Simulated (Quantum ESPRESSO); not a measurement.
# MnAu: magnetism against uniaxial strain

Wanted: the trend of the moments of MnAu with uniaxial strain.

Main program and level: Quantum ESPRESSO 7.5; PBE; plane waves with GBRV 1.5 PBE potentials, no spin-orbit coupling.

**1. Set-up**

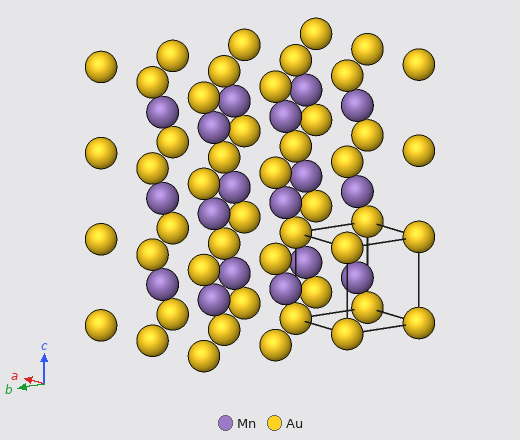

The starting structure, seen from a free direction (manganese light purple, gold yellow). 2×3×3 cells are drawn. Some periodic images of atoms are drawn too.

The cell comes from Materials Project 2023-11-01, a database of computed structures, and need not be the stable phase.

**2. Factor along z 0.94, ferro +**

Lengths along Cartesian z scale by the factor. Atoms keep their fractional places. Seeded atoms are those given a starting moment.

pw.in

```
&CONTROL
  calculation = 'scf'
  prefix = 'pwscf'
  outdir = './tmp'
  pseudo_dir = './pseudo'
  disk_io = 'nowf'
  tprnfor = .true.
  tstress = .true.
/
&SYSTEM
  ibrav = 0
  celldm(1) = 8
  nat = 2
  ntyp = 2
  ecutwfc = 40
  ecutrho = 280
  nbnd = 38
  occupations = 'smearing'
  smearing = 'fd'
  degauss = 0.00999582
  nspin = 2
  starting_magnetization(1) = 0.2333
  starting_magnetization(2) = 0
/
&ELECTRONS
  conv_thr = 4d-09
  electron_maxstep = 150
  mixing_beta = 0.3
/
ATOMIC_SPECIES
Mn     54.9380 mn_pbe_v1.5.uspp.F.UPF
Au    196.9666 au_pbe_v1.uspp.F.UPF
CELL_PARAMETERS alat
   0.7577230282948    0.0000000000000    0.0000000000000
   0.0000000000000    0.7577230282948    0.0000000000000
   0.0000000000000    0.0000000000000    0.7122596465971
ATOMIC_POSITIONS crystal
Mn      0.5000000000    0.5000000000    0.5000000000
Au      0.0000000000    0.0000000000    0.0000000000
K_POINTS automatic
8 8 8 0 0 0
```

The run is started by

```console
OMP_NUM_THREADS=1 mpirun -n 2 pw.x -nk 2 -in pw.in > pw.out
```

Log:

```text
Program PWSCF v.7.5 starts

     Message from routine setup:
     using ibrav=0 with symmetry is DISCOURAGED, use correct ibrav instead

     K-points division:     npool     =       2
     Subspace diagonalization in iterative solution of the eigenvalue problem:

     bravais-lattice index     =            0
     lattice parameter (alat)  =       8.0000  a.u.
     unit-cell volume          =     209.3771 (a.u.)^3
     number of atoms/cell      =            2
     number of atomic types    =            2
     number of electrons       =        26.00
     number of Kohn-Sham states=           38
     kinetic-energy cutoff     =      40.0000  Ry
     charge density cutoff     =     280.0000  Ry
     scf convergence threshold =      4.0E-09
     mixing beta               =       0.3000
     number of iterations used =            8  plain     mixing
     Exchange-correlation= SLA  PW   PBE  PBE
                           (   1   4   3   4   0   0   0)

     celldm(1)=   8.000000  celldm(2)=   0.000000  celldm(3)=   0.000000
     celldm(4)=   0.000000  celldm(5)=   0.000000  celldm(6)=   0.000000

     crystal axes: (cart. coord. in units of alat)
               a(1) = (   0.757723   0.000000   0.000000 )
               a(2) = (   0.000000   0.757723   0.000000 )
               a(3) = (   0.000000   0.000000   0.712260 )

     reciprocal axes: (cart. coord. in units 2 pi/alat)
               b(1) = (  1.319743  0.000000  0.000000 )
               b(2) = (  0.000000  1.319743  0.000000 )
               b(3) = (  0.000000  0.000000  1.403982 )

     PseudoPot. # 1 for Mn read from file:
     mn_pbe_v1.5.uspp.F.UPF
     Pseudo is Ultrasoft + core correction, Zval = 15.0

     PseudoPot. # 2 for Au read from file:
     au_pbe_v1.uspp.F.UPF
     Pseudo is Ultrasoft + core correction, Zval = 11.0

     atomic species   valence    mass     pseudopotential
     Mn               15.00    54.93800     Mn( 1.00)
     Au               11.00   196.96660     Au( 1.00)

     Starting magnetic structure
     atomic species   magnetization
     Mn              0.233
     Au              0.000

     16 Sym. Ops., with inversion, found

   Cartesian axes

     site n.     atom                  positions (alat units)
         1        Mn     tau(   1) = (   0.3788615   0.3788615   0.3561298  )
         2        Au     tau(   2) = (   0.0000000   0.0000000   0.0000000  )

     number of k points=    75  Fermi-Dirac smearing, width (Ry)=  0.0100
                       cart. coord. in units 2pi/alat
        k(    1) = (   0.0000000   0.0000000   0.0000000), wk =   0.0019531
        k(    2) = (   0.0000000   0.0000000   0.1754978), wk =   0.0039062
        k(    3) = (   0.0000000   0.0000000   0.3509956), wk =   0.0039062
        k(    4) = (   0.0000000   0.0000000   0.5264934), wk =   0.0039062
        k(    5) = (   0.0000000   0.0000000  -0.7019912), wk =   0.0019531
        [... 70 further k-points ...]

     Dense  grid:    16523 G-vectors     FFT dimensions: (  36,  36,  32)

     Smooth grid:     7143 G-vectors     FFT dimensions: (  25,  25,  24)

     Check: negative core charge=   -0.000025
     Generating pointlists ...
     new r_m :   0.2654 (alat units)  2.1231 (a.u.) for type    1
     new r_m :   0.2654 (alat units)  2.1231 (a.u.) for type    2

     Initial potential from superposition of free atoms

     starting charge      25.4998, renormalised to      26.0000
     Starting wfcs are   22 randomized atomic wfcs +   16 random wfcs

     Self-consistent Calculation

     iteration #  1     ecut=    40.00 Ry     beta= 0.30
     Davidson diagonalization with overlap
     ethr =  1.00E-02,  avg # of iterations =  6.9

     total energy              =    -326.10362442 Ry
     estimated scf accuracy    <       0.59151899 Ry

     total magnetization       =     3.66 Bohr mag/cell
     absolute magnetization    =     3.69 Bohr mag/cell

     iteration #  2     ecut=    40.00 Ry     beta= 0.30
     Davidson diagonalization with overlap
     ethr =  2.28E-03,  avg # of iterations =  1.0

     total energy              =    -326.18841183 Ry
     estimated scf accuracy    <       0.02305406 Ry

     total magnetization       =     3.83 Bohr mag/cell
     absolute magnetization    =     3.89 Bohr mag/cell

     [... further iterations left out ...]

     iteration # 10     ecut=    40.00 Ry     beta= 0.30
     Davidson diagonalization with overlap
     ethr =  6.44E-10,  avg # of iterations =  1.1

     negative rho (up, down):  0.000E+00 2.769E-04

     total energy              =    -326.19720152 Ry
     estimated scf accuracy    <       0.00000001 Ry

     total magnetization       =     3.97 Bohr mag/cell
     absolute magnetization    =     4.11 Bohr mag/cell

     iteration # 11     ecut=    40.00 Ry     beta= 0.30
     Davidson diagonalization with overlap
     ethr =  5.35E-11,  avg # of iterations =  1.5

     negative rho (up, down):  0.000E+00 2.768E-04

     Magnetic moment per site  (integrated on atomic sphere of radius R)
     atom   1 (R=0.265)  charge= 13.5809  magn=  3.7779
     atom   2 (R=0.265)  charge=  9.0029  magn=  0.1014

     End of self-consistent calculation

     Number of k-points >= 100: set verbosity='high' to print the bands.

     the Fermi energy is    16.0298 ev

!    total energy              =    -326.19720155 Ry
     estimated scf accuracy    <          9.3E-10 Ry
     smearing contrib. (-TS)   =      -0.00594416 Ry
     internal energy E=F+TS    =    -326.19125739 Ry

     The total energy is F=E-TS. E is the sum of the following terms:
     one-electron contribution =     -96.54970898 Ry
     hartree contribution      =      69.18599266 Ry
     xc contribution           =     -88.96501574 Ry
     ewald contribution        =    -209.86252533 Ry

     total magnetization       =     3.97 Bohr mag/cell
     absolute magnetization    =     4.11 Bohr mag/cell

     convergence has been achieved in  11 iterations

     negative rho (up, down):  0.000E+00 2.768E-04

     Forces acting on atoms (cartesian axes, Ry/au):

     atom    1 type  1   force =     0.00000000    0.00000000    0.00000000
     atom    2 type  2   force =     0.00000000    0.00000000    0.00000000

     Total force =     0.000000     Total SCF correction =     0.000000

     Computing stress (Cartesian axis) and pressure

     negative rho (up, down):  0.000E+00 2.768E-04
          total   stress  (Ry/bohr**3)                   (kbar)     P=       88.60
   0.00056946   0.00000000   0.00000000           83.77        0.00        0.00
   0.00000000   0.00056946   0.00000000            0.00       83.77        0.00
   0.00000000   0.00000000   0.00066800            0.00        0.00       98.27

=------------------------------------------------------------------------------=
   JOB DONE.
=------------------------------------------------------------------------------=
```

Wall time 33 s (2 MPI ranks of Arm Neoverse V2, shared host); peak memory 0.25 GiB.

Spin moment in the atom's sphere by atom:

| atom | spin moment in the atom's sphere (μB) |
| --- | --- |
| Mn1 | 3.78 |
| Au2 | 0.10 |

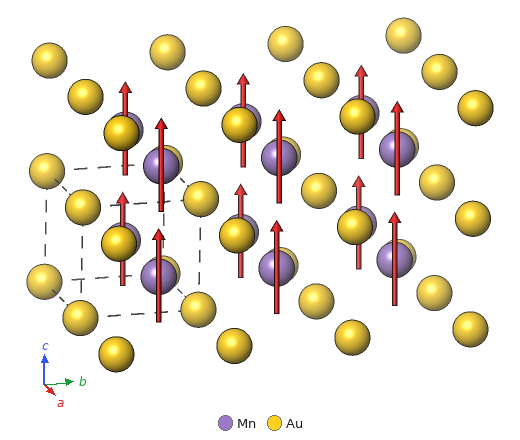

Spin moment in the atom's sphere as arrows, the longest 3.78 μB. Up and down stand for the sign. Arrows give size and sign along the axis of quantisation, drawn up and down the page. 2×3×2 cells are drawn. Some periodic images of atoms are drawn too.

Numbers from this step:

```
smearing term TS       : 0.08087 eV
pressure               : 8.860 GPa
magnetization          : 3.972 μB
absolute magnetization : 4.113 μB
final state            : ferromagnetic
```

**3. Factor along z 0.94, antiferro q=(1/2,1/2,1/2) +-**

The wavevector q is in fractions of the reciprocal vectors of the crystal's primitive cell, as the cells of these inputs are built from it; moments change sign between cells as cos(2π q·R).

pw.in

```
&CONTROL
  calculation = 'scf'
  prefix = 'pwscf'
  outdir = './tmp'
  pseudo_dir = './pseudo'
  disk_io = 'nowf'
  tprnfor = .true.
  tstress = .true.
/
&SYSTEM
  ibrav = 0
  celldm(1) = 8
  nat = 4
  ntyp = 3
  ecutwfc = 40
  ecutrho = 280
  nbnd = 51
  occupations = 'smearing'
  smearing = 'fd'
  degauss = 0.00999582
  nspin = 2
  starting_magnetization(1) = 0.2333
  starting_magnetization(2) = -0.2333
  starting_magnetization(3) = 0
/
&ELECTRONS
  conv_thr = 8d-09
  electron_maxstep = 150
  mixing_beta = 0.3
/
ATOMIC_SPECIES
Mn1    54.9380 mn_pbe_v1.5.uspp.F.UPF
Mn2    54.9380 mn_pbe_v1.5.uspp.F.UPF
Au    196.9666 au_pbe_v1.uspp.F.UPF
CELL_PARAMETERS alat
   1.5154460565895    0.0000000000000    0.0000000000000
   0.7577230282948    0.7577230282948    0.0000000000000
   0.7577230282948    0.0000000000000    0.7122596465971
ATOMIC_POSITIONS crystal
Mn1     0.7500000000    0.5000000000    0.5000000000
Mn2     0.2500000000    0.5000000000    0.5000000000
Au      0.0000000000    0.0000000000    0.0000000000
Au      0.5000000000    0.0000000000    0.0000000000
K_POINTS automatic
4 8 8 0 0 0
```

Log:

```text
     [... lines left out ...]
Program PWSCF v.7.5 starts
     [... lines left out ...]
     number of atoms/cell      =            4
     [... lines left out ...]
     number of electrons       =        52.00
     number of Kohn-Sham states=           51
     kinetic-energy cutoff     =      40.0000  Ry
     charge density cutoff     =     280.0000  Ry
     scf convergence threshold =      8.0E-09
     [... lines left out ...]
     16 Sym. Ops., with inversion, found ( 8 have fractional translation)
     [... lines left out ...]
     number of k points=    39  Fermi-Dirac smearing, width (Ry)=  0.0100
     [... lines left out ...]
     iteration # 12     ecut=    40.00 Ry     beta= 0.30
     [... lines left out ...]
     Magnetic moment per site  (integrated on atomic sphere of radius R)
     atom   1 (R=0.265)  charge= 13.5736  magn=  3.7822
     atom   2 (R=0.265)  charge= 13.5736  magn= -3.7822
     atom   3 (R=0.265)  charge=  9.0009  magn=  0.0000
     atom   4 (R=0.265)  charge=  9.0009  magn=  0.0000
     [... lines left out ...]
     the Fermi energy is    15.9460 ev
!    total energy              =    -652.41178693 Ry
     estimated scf accuracy    <          2.2E-09 Ry
     smearing contrib. (-TS)   =      -0.01168306 Ry
     [... lines left out ...]
     total magnetization       =    -0.00 Bohr mag/cell
     absolute magnetization    =     8.05 Bohr mag/cell
     convergence has been achieved in  12 iterations
     [... lines left out ...]
     Total force =     0.000000     Total SCF correction =     0.000000
     [... lines left out ...]
          total   stress  (Ry/bohr**3)                   (kbar)     P=       70.14
     [... lines left out ...]
```

Run time: 1.8 min. Hardware: 2 MPI ranks; peak memory 0.44 GiB; 3.6 min of CPU time.

Spin moment in the atom's sphere by atom:

```
atom  spin moment in the atom's sphere (μB)
 Mn1                                   3.78
 Mn2                                  -3.78
 Au3                                   0.00
 Au4                                   0.00
```

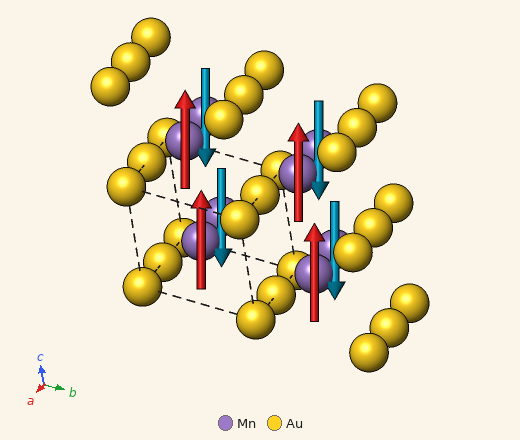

Spin moment in the atom's sphere as arrows, the longest 3.78 μB. Up and down stand for the sign. Arrows give size and sign along the axis of quantisation, drawn up and down the page. The two directions have two colours. 1×2×2 cells are drawn. Some periodic images of atoms are drawn too.

Read from the output:

```yaml
smearing_term_ts: 0.1590 eV
pressure: 7.014 GPa
magnetization: 0 μB
absolute_magnetization: 8.048 μB
final_state: antiferromagnetic
```

**4. Factor along z 0.94, no spin polarisation**

pw.in

```
&CONTROL
  calculation = 'scf'
  prefix = 'pwscf'
  outdir = './tmp'
  pseudo_dir = './pseudo'
  disk_io = 'nowf'
  tprnfor = .true.
  tstress = .true.
/
&SYSTEM
  ibrav = 0
  celldm(1) = 8
  nat = 2
  ntyp = 2
  ecutwfc = 40
  ecutrho = 280
  nbnd = 36
  occupations = 'smearing'
  smearing = 'fd'
  degauss = 0.00999582
/
&ELECTRONS
  conv_thr = 4d-09
  electron_maxstep = 150
  mixing_beta = 0.3
/
ATOMIC_SPECIES
Mn     54.9380 mn_pbe_v1.5.uspp.F.UPF
Au    196.9666 au_pbe_v1.uspp.F.UPF
CELL_PARAMETERS alat
   0.7577230282948    0.0000000000000    0.0000000000000
   0.0000000000000    0.7577230282948    0.0000000000000
   0.0000000000000    0.0000000000000    0.7122596465971
ATOMIC_POSITIONS crystal
Mn      0.5000000000    0.5000000000    0.5000000000
Au      0.0000000000    0.0000000000    0.0000000000
K_POINTS automatic
8 8 8 0 0 0
```

Log:

```text
     [... lines left out ...]
Program PWSCF v.7.5 starts
     [... lines left out ...]
     number of atoms/cell      =            2
     [... lines left out ...]
     number of electrons       =        26.00
     number of Kohn-Sham states=           36
     kinetic-energy cutoff     =      40.0000  Ry
     charge density cutoff     =     280.0000  Ry
     scf convergence threshold =      4.0E-09
     [... lines left out ...]
     16 Sym. Ops., with inversion, found
     [... lines left out ...]
     number of k points=    75  Fermi-Dirac smearing, width (Ry)=  0.0100
     [... lines left out ...]
     iteration # 10     ecut=    40.00 Ry     beta= 0.30
     [... lines left out ...]
     the Fermi energy is    15.2555 ev
!    total energy              =    -326.10346333 Ry
     estimated scf accuracy    <          3.1E-09 Ry
     smearing contrib. (-TS)   =      -0.02018388 Ry
     [... lines left out ...]
     convergence has been achieved in  10 iterations
     [... lines left out ...]
     Total force =     0.000000     Total SCF correction =     0.000000
     [... lines left out ...]
          total   stress  (Ry/bohr**3)                   (kbar)     P=     -101.38
     [... lines left out ...]
```

Elapsed: 15 s, on 2 MPI ranks; peak memory 0.23 GiB; 31 s of CPU time.

This step gave:

| Property | Result |
| --- | --- |
| smearing term TS | 0.2746 eV |
| pressure | -10.14 GPa |
| final state | non-magnetic (no spin polarisation) |

**5. Factor along z 1.06, ferro +**

Edit pw.in of step 4 so:

```diff
@@ -16,3 +16,3 @@
   ecutrho = 280
-  nbnd = 36
+  nbnd = 38
   occupations = 'smearing'
@@ -20,2 +20,5 @@
   degauss = 0.00999582
+  nspin = 2
+  starting_magnetization(1) = 0.2333
+  starting_magnetization(2) = 0
 /
@@ -32,3 +35,3 @@
    0.0000000000000    0.7577230282948    0.0000000000000
-   0.0000000000000    0.0000000000000    0.7122596465971
+   0.0000000000000    0.0000000000000    0.8031864099925
 ATOMIC_POSITIONS crystal
```

Log:

```text
     [... lines left out ...]
Program PWSCF v.7.5 starts
     [... lines left out ...]
     number of atoms/cell      =            2
     [... lines left out ...]
     number of electrons       =        26.00
     number of Kohn-Sham states=           38
     kinetic-energy cutoff     =      40.0000  Ry
     charge density cutoff     =     280.0000  Ry
     scf convergence threshold =      4.0E-09
     [... lines left out ...]
     16 Sym. Ops., with inversion, found
     [... lines left out ...]
     number of k points=    75  Fermi-Dirac smearing, width (Ry)=  0.0100
     [... lines left out ...]
     iteration # 11     ecut=    40.00 Ry     beta= 0.30
     [... lines left out ...]
     Magnetic moment per site  (integrated on atomic sphere of radius R)
     atom   1 (R=0.276)  charge= 13.6159  magn=  4.0253
     atom   2 (R=0.276)  charge=  9.2375  magn=  0.0765
     [... lines left out ...]
     the Fermi energy is    13.7472 ev
!    total energy              =    -326.19911868 Ry
     estimated scf accuracy    <          6.9E-10 Ry
     smearing contrib. (-TS)   =      -0.00550382 Ry
     [... lines left out ...]
     total magnetization       =     4.19 Bohr mag/cell
     absolute magnetization    =     4.34 Bohr mag/cell
     convergence has been achieved in  11 iterations
     [... lines left out ...]
     Total force =     0.000000     Total SCF correction =     0.000000
     [... lines left out ...]
          total   stress  (Ry/bohr**3)                   (kbar)     P=      -52.98
     [... lines left out ...]
```

The job ended after 35 s (2 MPI ranks; peak memory 0.27 GiB; 70 s of CPU time).

Read from the output:

```
smearing term TS       : 0.07488 eV
pressure               : -5.298 GPa
magnetization          : 4.188 μB
absolute magnetization : 4.344 μB
final state            : ferromagnetic
largest moment         : 4.025 μB
```

**6. The series**

The runs not shown differ from these in the moved quantity alone.

States, by row:

```
c axis        ferro +  antiferro q=(1/2,1/2,1/2) +-  no spin polarisation
  0.94  ferromagnetic             antiferromagnetic          non-magnetic
  0.97  ferromagnetic             antiferromagnetic          non-magnetic
     1  ferromagnetic             antiferromagnetic          non-magnetic
  1.03  ferromagnetic             antiferromagnetic          non-magnetic
  1.06  ferromagnetic             antiferromagnetic          non-magnetic
```

Table of largest site moment by c axis:

| c axis (factor) | ferro + (μB) | antiferro q=(1/2,1/2,1/2) +- (μB) |
| --- | --- | --- |
| 0.9400 | 3.78 | 3.78 |
| 0.9700 | 3.84 | 3.86 |
| 1.0000 | 3.91 | 3.93 |
| 1.0300 | 3.97 | 3.99 |
| 1.0600 | 4.03 | 4.04 |

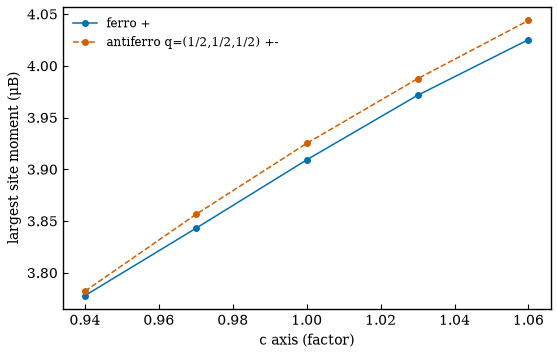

Largest site moment, plotted against c axis.

The energy less that of the parallel start by c axis; values in meV a seeded atom:

| c axis (factor) | antiferro q=(1/2,1/2,1/2) +- | no spin polarisation |
| --- | --- | --- |
| 0.9400 | -118 | 1275 |
| 0.9700 | -103 | 1399 |
| 1.0000 | -92.8 | 1511 |
| 1.0300 | -86.4 | 1613 |
| 1.0600 | -82.7 | 1704 |

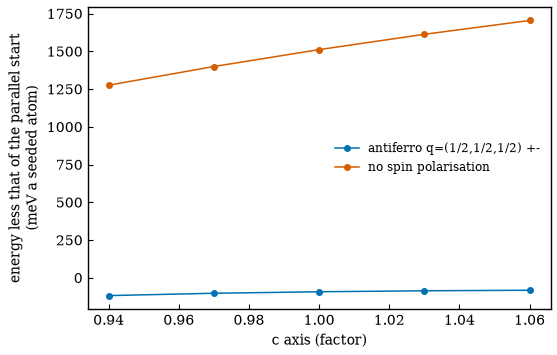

Energy less that of the parallel start against c axis.

Energy over the lowest against c axis; values in meV an atom:

```csv
c axis (factor),ferro +,"antiferro q=(1/2,1/2,1/2) +-",no spin polarisation
0.9400,76.3,17.1,714
0.9700,54.1,2.77,754
1.0000,46.4,0,802
1.0300,49.9,6.73,856
1.0600,63.2,21.9,915
```

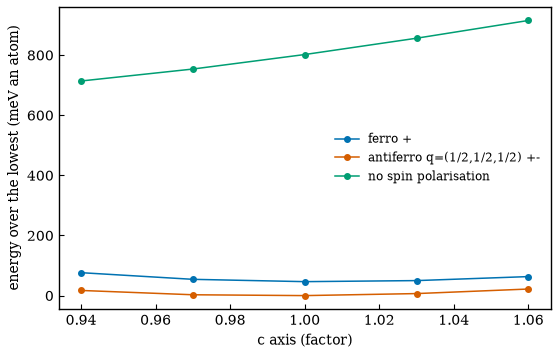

Energy over the lowest against c axis.

**7. Results**

| Property | Result |
| --- | --- |
| moment, parallel start | 3.78 to 4.03 μB |
| states met from these starts | antiferromagnetic and ferromagnetic |

The moment of the parallel start goes from 3.78 μB at 0.94 to 4.03 μB at 1.06. The net moment of the cell goes from 3.97 to 4.19 μB. The radius of the spheres follows the nearest distance, so part of the change of the site moments is the spheres'. The largest moment of the start antiferro q=(1/2,1/2,1/2) +- lies between 3.78 and 4.04 μB. The start antiferro q=(1/2,1/2,1/2) +- lies under the parallel one at every finished point, by 82.7 to 118 meV a seeded atom. Energies are free energies at an electronic temperature of 1580 K, which lowers moments and differences where the moments are itinerant.

[Logs and program files are shortened in this print: banners, set-up blocks, solver, clock and traceback lines can be left out without a mark of their own.]

[Logs are printed without paths, hosts, clocks, repeated set-up lines and the standing remarks that a program may print on its own settings, such as how far it seeks lower states.]

[Hosts, paths, dates, database ids (printed as entryN), source tags and the programs' standing remarks are cut or masked in the printed files.]

[Where a cell is said to come from a database of computed structures, the database is the Materials Project.]
